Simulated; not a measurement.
**Run report: Nb$_{3}$O$_{5}$, geometry relaxation (part 1 of 2)**

Nb$_{3}$O$_{5}$, multiplicity 2, computed with UKS PBE0-D4/def2-SVP.

The geometry: GFN1-xTB start.

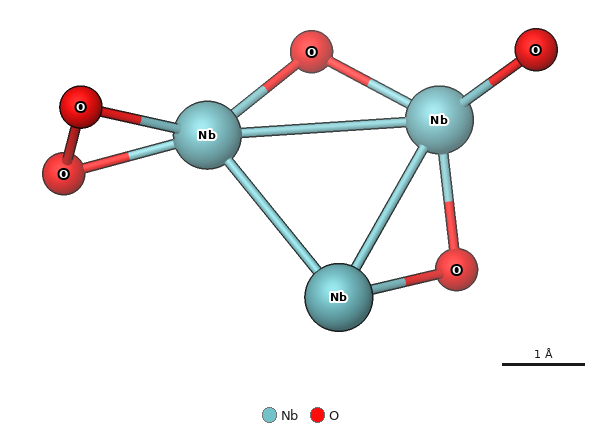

The starting structure (ball-and-stick view, seen at a tilt). Sticks mark near contacts. Bond lengths as drawn: Nb–Nb 2.63 to 2.85 Å, Nb–O 1.69 to 1.84 Å and O–O 1.36 Å.

### Input
```yaml
crystal:
  periodic: [false, false, false]
  atoms:
    - {symbol: Nb, position_ang: [0.526360, -0.839350, 0.674350]}
    - {symbol: Nb, position_ang: [-1.244590, 1.133900, -0.383510]}
    - {symbol: Nb, position_ang: [0.771120, 0.081280, -1.771700]}
    - {symbol: O, position_ang: [1.425040, -2.391820, 0.991760]}
    - {symbol: O, position_ang: [-1.407140, 2.788220, -0.079100]}
    - {symbol: O, position_ang: [-0.958770, 0.608240, -2.128310]}
    - {symbol: O, position_ang: [1.947730, -1.347800, 1.682080]}
    - {symbol: O, position_ang: [-1.059750, -0.032670, 1.014440]}
basis:
  gaussian: {orbitals: def2-SVP}
magnetization: {spin_polarized: true, initial_magnetization: 1}
hamiltonian: {xc: pbe0, dispersion: d4}
scf: {lower_state_search: "off"}
output: {orbitals: {seedname: orbitals}}
relax: {f_tol: 0.02, max_steps: 100}
```

Hardware: 4 threads of Arm Neoverse V2, 23 GiB of memory available, shared host.

Run as:
```bash
dft run in.yaml --threads 4 --pin off --events-out ev --progress --plain --max-ram 4787MiB
```

### Output
```
Functional definition: PBE0
  name "PBE0"
  cite "Adamo & Barone, J. Chem. Phys. 110, 6158 (1999) doi:10.1063/1.478522"
  cite "Perdew, Burke & Ernzerhof, Phys. Rev. Lett. 77, 3865 (1996) doi:10.1103/PhysRevLett.77.3865"
  parent pbe
  parameter a = 0.25
  parameter kappa = 0.804
  parameter beta = 0.06672455060314922
  exchange = (1 - a)*pbe_x(kappa = kappa, mu = beta*pi^2/3) + a*exact_x
  correlation = pbe_c(beta = beta)
these checks for a lower state are left out or cut short: stability, starts, cluster_reference, orbital_swaps, neighbouring_geometries, increment
1750 factors; integrals over basis functions are off by at most 1.5e-4 eV
mean field evaluation 1: about -14848.3183 eV, gradient 7.1e1 eV
mean field evaluation 2: about -14543.7075 eV, gradient 2.4e2 eV
mean field evaluation 4: about -14857.5806 eV, gradient 4.3e1 eV
mean field evaluation 8: about -14867.3104 eV, gradient 5.3e0 eV
mean field evaluation 16: about -14867.6340 eV, gradient 1.8e-1 eV
mean field -14867.66915993 eV, -546.3767639591 hartree, gradient 2.4e-6 eV, S^2 1.122068; 0 other end points of the search recorded, 0 dependent functions left out
the calculation of the forces begins
reference -14867.66921341 eV, -546.3767659249 hartree; 40, 39 occupied and 123, 124 virtual orbitals, 1750 factors
relax step   1: F+E_penalty+E_count = -14867.94520293 eV  Δ(F+E_penalty+E_count) = +0.000e0 eV  max|allowed force component| = 5.065e0 eV/Å  Δτ_max = 0.0000 Å  (79 SCF iters, accepted)
these checks for a lower state are left out or cut short: stability, starts, cluster_reference, orbital_swaps, neighbouring_geometries, increment
1750 factors; integrals over basis functions are off by at most 1.7e-4 eV
mean field evaluation 32: about -14868.5961 eV, gradient 1.7e0 eV
mean field -14868.82832975 eV, -546.4193626646 hartree, gradient 4.5e-6 eV, S^2 1.140487; 0 other end points of the search recorded, 0 dependent functions left out
[... from here on the field's lines of each further geometry are left out, up to the last ...]
relax step   2: F+E_penalty+E_count = -14869.09629563 eV  Δ(F+E_penalty+E_count) = -1.151e0 eV  max|allowed force component| = 2.017e0 eV/Å  Δτ_max = 0.1948 Å  (53 SCF iters, accepted)
relax step   3: F+E_penalty+E_count = -14869.31631982 eV  Δ(F+E_penalty+E_count) = -2.200e-1 eV  max|allowed force component| = 1.927e0 eV/Å  Δτ_max = 0.1947 Å  (50 SCF iters, accepted)
relax step   4: F+E_penalty+E_count = -14869.41021265 eV  Δ(F+E_penalty+E_count) = -9.389e-2 eV  max|allowed force component| = 1.078e0 eV/Å  Δτ_max = 0.0663 Å  (45 SCF iters, accepted)
relax step   5: F+E_penalty+E_count = -14869.47968608 eV  Δ(F+E_penalty+E_count) = -6.947e-2 eV  max|allowed force component| = 7.091e-1 eV/Å  Δτ_max = 0.1528 Å  (51 SCF iters, accepted)
relax step   6: F+E_penalty+E_count = -14869.51538198 eV  Δ(F+E_penalty+E_count) = -3.570e-2 eV  max|allowed force component| = 5.920e-1 eV/Å  Δτ_max = 0.1129 Å  (51 SCF iters, accepted)
relax step   7: F+E_penalty+E_count = -14869.56420926 eV  Δ(F+E_penalty+E_count) = -4.883e-2 eV  max|allowed force component| = 4.671e-1 eV/Å  Δτ_max = 0.1114 Å  (52 SCF iters, accepted)
relax step   8: F+E_penalty+E_count = -14869.73923290 eV  Δ(F+E_penalty+E_count) = -1.750e-1 eV  max|allowed force component| = 6.856e-1 eV/Å  Δτ_max = 0.1955 Å  (50 SCF iters, accepted)
relax step   9: F+E_penalty+E_count = -14870.06059477 eV  Δ(F+E_penalty+E_count) = -3.214e-1 eV  max|allowed force component| = 6.665e-1 eV/Å  Δτ_max = 0.1930 Å  (49 SCF iters, accepted)
relax step  10: F+E_penalty+E_count = -14870.19059516 eV  Δ(F+E_penalty+E_count) = -1.300e-1 eV  max|allowed force component| = 7.764e-1 eV/Å  Δτ_max = 0.1937 Å  (48 SCF iters, accepted)
relax step  11: F+E_penalty+E_count = -14870.21301432 eV  Δ(F+E_penalty+E_count) = -2.242e-2 eV  max|allowed force component| = 6.746e-1 eV/Å  Δτ_max = 0.0850 Å  (46 SCF iters, accepted)
relax step  12: F+E_penalty+E_count = -14870.16531726 eV  Δ(F+E_penalty+E_count) = +4.770e-2 eV  max|allowed force component| = 8.301e-1 eV/Å  Δτ_max = 0.0857 Å  (43 SCF iters, rejected (line search))
relax step  13: F+E_penalty+E_count = -14870.24223612 eV  Δ(F+E_penalty+E_count) = -2.922e-2 eV  max|allowed force component| = 1.927e-1 eV/Å  Δτ_max = 0.0417 Å  (41 SCF iters, accepted)
relax step  14: F+E_penalty+E_count = -14870.24615151 eV  Δ(F+E_penalty+E_count) = -3.915e-3 eV  max|allowed force component| = 9.257e-2 eV/Å  Δτ_max = 0.0271 Å  (47 SCF iters, accepted)
relax step  15: F+E_penalty+E_count = -14870.26041836 eV  Δ(F+E_penalty+E_count) = -1.427e-2 eV  max|allowed force component| = 1.230e-1 eV/Å  Δτ_max = 0.1127 Å  (41 SCF iters, accepted)
relax step  16: F+E_penalty+E_count = -14870.27488367 eV  Δ(F+E_penalty+E_count) = -1.447e-2 eV  max|allowed force component| = 1.628e-1 eV/Å  Δτ_max = 0.0677 Å  (44 SCF iters, accepted)
relax step  17: F+E_penalty+E_count = -14870.33259106 eV  Δ(F+E_penalty+E_count) = -5.771e-2 eV  max|allowed force component| = 5.167e-1 eV/Å  Δτ_max = 0.1948 Å  (51 SCF iters, accepted)
relax step  18: F+E_penalty+E_count = -14870.34277446 eV  Δ(F+E_penalty+E_count) = -1.018e-2 eV  max|allowed force component| = 5.278e-1 eV/Å  Δτ_max = 0.1950 Å  (58 SCF iters, accepted)
relax step  19: F+E_penalty+E_count = -14870.34919140 eV  Δ(F+E_penalty+E_count) = -6.417e-3 eV  max|allowed force component| = 6.912e-1 eV/Å  Δτ_max = 0.0884 Å  (48 SCF iters, accepted)
relax step  20: F+E_penalty+E_count = -14870.38250550 eV  Δ(F+E_penalty+E_count) = -3.331e-2 eV  max|allowed force component| = 1.127e-1 eV/Å  Δτ_max = 0.0529 Å  (47 SCF iters, accepted)
relax step  21: F+E_penalty+E_count = -14870.39154432 eV  Δ(F+E_penalty+E_count) = -9.039e-3 eV  max|allowed force component| = 1.508e-1 eV/Å  Δτ_max = 0.0557 Å  (45 SCF iters, accepted)
relax step  22: F+E_penalty+E_count = -14870.38651428 eV  Δ(F+E_penalty+E_count) = +5.030e-3 eV  max|allowed force component| = 6.936e-1 eV/Å  Δτ_max = 0.1381 Å  (51 SCF iters, rejected (line search))
relax step  23: F+E_penalty+E_count = -14870.39905300 eV  Δ(F+E_penalty+E_count) = -7.509e-3 eV  max|allowed force component| = 1.687e-1 eV/Å  Δτ_max = 0.0690 Å  (46 SCF iters, accepted)
relax step  24: F+E_penalty+E_count = -14870.40353220 eV  Δ(F+E_penalty+E_count) = -4.479e-3 eV  max|allowed force component| = 1.983e-1 eV/Å  Δτ_max = 0.0999 Å  (47 SCF iters, accepted)
relax step  25: F+E_penalty+E_count = -14870.40566308 eV  Δ(F+E_penalty+E_count) = -2.131e-3 eV  max|allowed force component| = 2.056e-1 eV/Å  Δτ_max = 0.0725 Å  (46 SCF iters, accepted)
relax step  26: F+E_penalty+E_count = -14870.40750034 eV  Δ(F+E_penalty+E_count) = -1.837e-3 eV  max|allowed force component| = 1.237e-1 eV/Å  Δτ_max = 0.0455 Å  (47 SCF iters, accepted)
relax step  27: F+E_penalty+E_count = -14870.40805751 eV  Δ(F+E_penalty+E_count) = -5.572e-4 eV  max|allowed force component| = 7.596e-2 eV/Å  Δτ_max = 0.0264 Å  (49 SCF iters, accepted)
the calculation of the forces begins
reference -14870.14136129 eV, -546.4676156837 hartree; 40, 39 occupied and 123, 124 virtual orbitals, 1750 factors
relax step  28: F+E_penalty+E_count = -14870.40634862 eV  Δ(F+E_penalty+E_count) = +1.709e-3 eV  max|allowed force component| = 1.224e-1 eV/Å  Δτ_max = 0.0193 Å  (46 SCF iters, rejected (line search))
these checks for a lower state are left out or cut short: stability, starts, cluster_reference, orbital_swaps, neighbouring_geometries, increment
1750 factors; integrals over basis functions are off by at most 3.4e-4 eV
mean field evaluation 288: about -14869.9657 eV, gradient 6.4e-1 eV
mean field -14870.14351579 eV, -546.4676948600 hartree, gradient 2.7e-6 eV, S^2 0.845831; 0 other end points of the search recorded, 0 dependent functions left out
the calculation of the forces begins
reference -14870.14356666 eV, -546.4676967295 hartree; 40, 39 occupied and 123, 124 virtual orbitals, 1750 factors
relax step  29: F+E_penalty+E_count = -14870.40831180 eV  Δ(F+E_penalty+E_count) = -2.543e-4 eV  max|allowed force component| = 1.547e-2 eV/Å  Δτ_max = 0.0055 Å  (51 SCF iters, accepted)
```

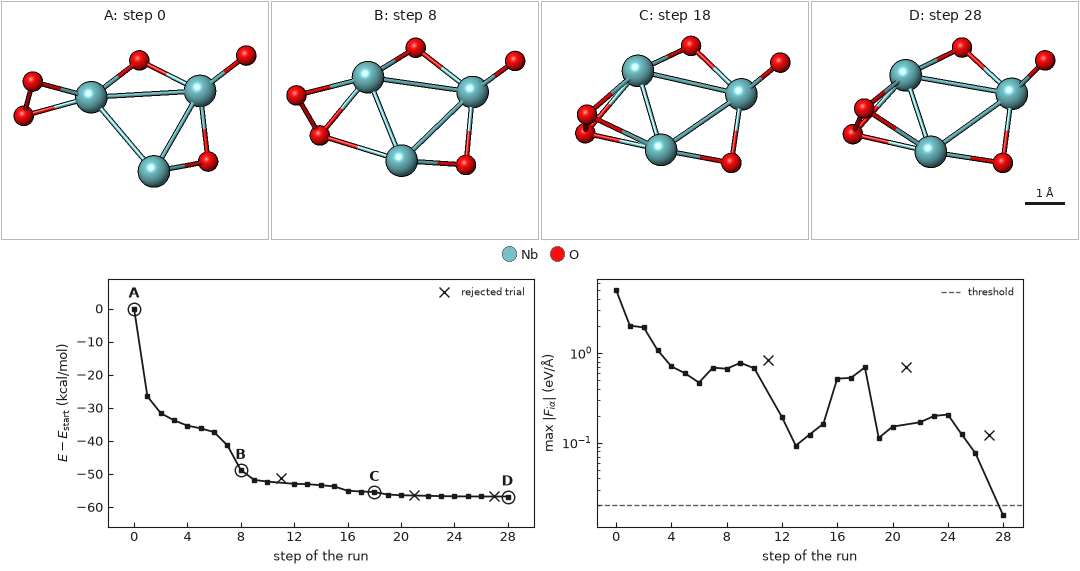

Frames of the relaxation (ball-and-stick view, seen at a tilt) above the curves, on which the letters mark them (the first geometry is step 0 here and step 1 in the log).

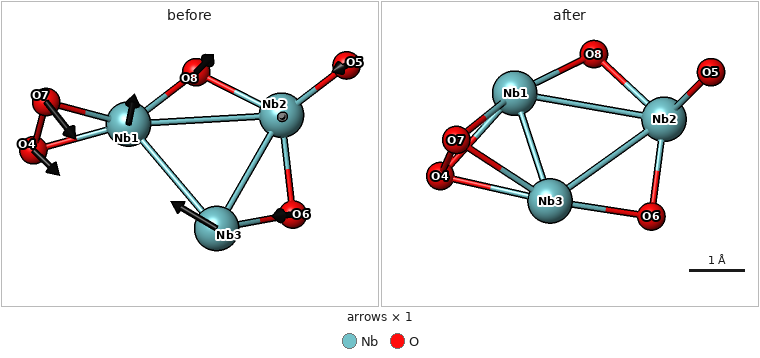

Before (left) and after (right) the relaxation, at one scale (ball-and-stick view, seen at a tilt). The black arrows give the displacements, at true length. The atom that moves furthest after the best rigid fit is Nb3 (1.02 Å). Largest moves by element: Nb 1.02 Å, O 0.99 Å. Distances before and after: Nb3–O7 3.919 → 2.215 Å, Nb3–O4 3.766 → 2.120 Å, Nb1–O7 1.815 → 2.179 Å, Nb1–Nb3 2.625 → 2.269 Å. New bonds form: Nb3–O4 (3.77 → 2.12 Å), Nb3–O7 (3.92 → 2.21 Å). Among the angles that change: Nb3–Nb1–O7 122.9° → 59.7°, Nb3–Nb1–O4 114.5° → 57.9°, Nb2–Nb1–O4 163.7° → 122.4°. After 28 geometry steps the energy has fallen by 56.8 kcal/mol. Largest force component: 5.1 eV/Å at the start, 0.015 eV/Å at the end. The line search rejected the trial steps at points 11, 21, 27 (counted from 0) and went back. (Atoms are counted from 1 in the order of the input.)

```
Total energy: -14870.40836268 eV, -546.4774278035 hartree
Atom 0 at     0.099118    -0.656417     1.185657 Å, force    -0.009891     0.003620     0.015465 eV/Å
Atom 1 at    -1.419360     1.047216    -0.452117 Å, force     0.009546     0.002193     0.001392 eV/Å
Atom 2 at     0.837002    -0.585226    -0.958659 Å, force     0.004787     0.000933    -0.012697 eV/Å
Atom 3 at     1.394078    -2.112619     0.401269 Å, force     0.005339     0.005448    -0.000840 eV/Å
Atom 4 at    -0.974573     2.667016    -0.187223 Å, force    -0.001631     0.000416     0.000113 eV/Å
Atom 5 at    -0.504565     0.406343    -1.999524 Å, force    -0.004507    -0.003124     0.000270 eV/Å
Atom 6 at     2.207445    -0.973562     0.737293 Å, force    -0.004041    -0.005744    -0.001359 eV/Å
Atom 7 at    -1.639145     0.207250     1.273315 Å, force     0.000398    -0.003742    -0.002344 eV/Å
Dipole moment:    -0.328725    -0.571224    -0.024888 e Å
Checks for a lower state left out: stability, starts, cluster_reference, orbital_swaps, neighbouring_geometries, increment
```

### Trajectory as extended XYZ (Å, eV, eV/Å), 29 frames, from step=1 to step=29
```
8
Properties=species:S:1:pos:R:3:forces:R:3 step=1 energy=-14867.94520
Nb    0.5264   -0.8394    0.6744    0.3637   1.3849  -2.3367
Nb   -1.2446    1.1339   -0.3835   -3.6015   1.8825  -0.4535
Nb    0.7711    0.0813   -1.7717    1.7912  -0.8653  -0.0661
O     1.4250   -2.3918    0.9918    0.7927  -5.0646  -1.0830
O    -1.4071    2.7882   -0.0791    0.3890   1.4622   0.3949
O    -0.9588    0.6082   -2.1283   -0.4256  -0.1385  -2.7174
O     1.9477   -1.3478    1.6821    3.1083   1.1365   3.2372
O    -1.0597   -0.0327    1.0144   -2.4177   0.2024   3.0246
8
Properties=species:S:1:pos:R:3:forces:R:3 step=2 energy=-14869.09630
Nb    0.5639   -0.8359    0.6667   -0.2066   1.2821  -0.7279
Nb   -1.4360    1.1570   -0.4117   -0.4809   0.6546   0.3376
Nb    0.7978    0.0577   -1.7745   -0.1540  -0.1571   0.0474
O     1.4817   -2.4512    0.9828    0.1879  -2.0172  -0.7653
O    -1.3713    2.8416   -0.0729    0.2354  -0.8188  -0.1771
O    -0.9453    0.6220   -2.1821    0.2133   0.1217  -0.6568
O     1.9900   -1.3895    1.7369    1.2208   0.5170   1.4038
O    -1.0808   -0.0018    1.0548   -1.0161   0.4177   0.5383
8
Properties=species:S:1:pos:R:3:forces:R:3 step=3 energy=-14869.31632
Nb    0.5793   -0.7416    0.7003   -0.1736   0.4892  -0.0399
Nb   -1.5306    1.1117   -0.4292    0.9772   1.2358   0.5744
Nb    0.7618    0.0380   -1.7758   -0.4293   0.0211   0.2188
O     1.5468   -2.4007    0.8751   -0.0653   0.1668  -0.0172
O    -1.1887    2.7766   -0.0550   -0.3955  -1.9270  -0.4872
O    -0.9656    0.6334   -2.2281    0.1651   0.0925   0.0779
O     1.9617   -1.3982    1.8329    0.2551  -0.3029  -0.0630
O    -1.1647   -0.0193    1.0799   -0.3337   0.2243  -0.2638
8
Properties=species:S:1:pos:R:3:forces:R:3 step=4 energy=-14869.41021
Nb    0.5806   -0.6897    0.7415   -0.1398   0.1674  -0.0780
Nb   -1.5186    1.0903   -0.4349    0.3146   0.7362   0.3384
Nb    0.7458    0.0241   -1.7436   -0.0792  -0.0379   0.1185
O     1.5317   -2.3695    0.8268   -0.1166   0.4029   0.0820
O    -1.1665    2.7353   -0.0703   -0.2125  -1.0781  -0.2561
O    -0.9565    0.6446   -2.2405    0.1516  -0.0053   0.1099
O     1.9776   -1.4186    1.8276    0.1722  -0.3356  -0.1676
O    -1.1942   -0.0165    1.0935   -0.0903   0.1504  -0.1471
8
Properties=species:S:1:pos:R:3:forces:R:3 step=5 energy=-14869.47969
Nb    0.5591   -0.5846    0.8111    0.4622  -0.4436  -0.1494
Nb   -1.5338    1.0450   -0.4337   -0.1612  -0.3776  -0.1547
Nb    0.7907    0.0097   -1.6679   -0.2056  -0.1535   0.3379
O     1.4518   -2.3022    0.7153   -0.0949   0.7091   0.2210
O    -1.1413    2.6556   -0.1103    0.0073   0.5143   0.1269
O    -0.8987    0.6107   -2.2162    0.1701  -0.0387  -0.0139
O     2.0220   -1.4539    1.7527   -0.2009  -0.2311  -0.3218
O    -1.2497    0.0197    1.1489    0.0231   0.0211  -0.0461
8
Properties=species:S:1:pos:R:3:forces:R:3 step=6 energy=-14869.51538
Nb    0.5872   -0.5479    0.8556    0.1100  -0.2938  -0.1971
Nb   -1.5254    1.0455   -0.4413   -0.0731  -0.1882  -0.0362
Nb    0.7919   -0.0700   -1.6168    0.1217  -0.0230   0.1895
O     1.4360   -2.2718    0.6414   -0.0541   0.5920   0.3391
O    -1.2475    2.6859   -0.1342    0.0388   0.3005   0.0697
O    -0.8475    0.6179   -2.2113    0.0525  -0.1720   0.0734
O     2.0330   -1.5227    1.7408   -0.1905  -0.1772  -0.4691
O    -1.2276    0.0631    1.1658   -0.0053  -0.0383   0.0307
8
Properties=species:S:1:pos:R:3:forces:R:3 step=7 energy=-14869.56421
Nb    0.5850   -0.5024    0.8940    0.1302  -0.1362   0.0198
Nb   -1.5165    1.0398   -0.4371    0.1255   0.3129  -0.0049
Nb    0.8432   -0.1232   -1.5438   -0.0300  -0.0650   0.2546
O     1.3782   -2.2277    0.5570    0.1125   0.3925   0.1878
O    -1.3244    2.7100   -0.1596    0.0005  -0.3208  -0.0598
O    -0.7835    0.5673   -2.1789    0.0117  -0.1012   0.1678
O     2.0532   -1.5641    1.6664   -0.2605  -0.0952  -0.4671
O    -1.2352    0.1002    1.2020   -0.0900   0.0130  -0.0982
```

The PBE0-D4/def2-SVP relaxation behind this (8 atoms in its input) needed 3.9 min of wall time on 4 threads of Arm Neoverse V2. The machine was shared, and the program was a development build.
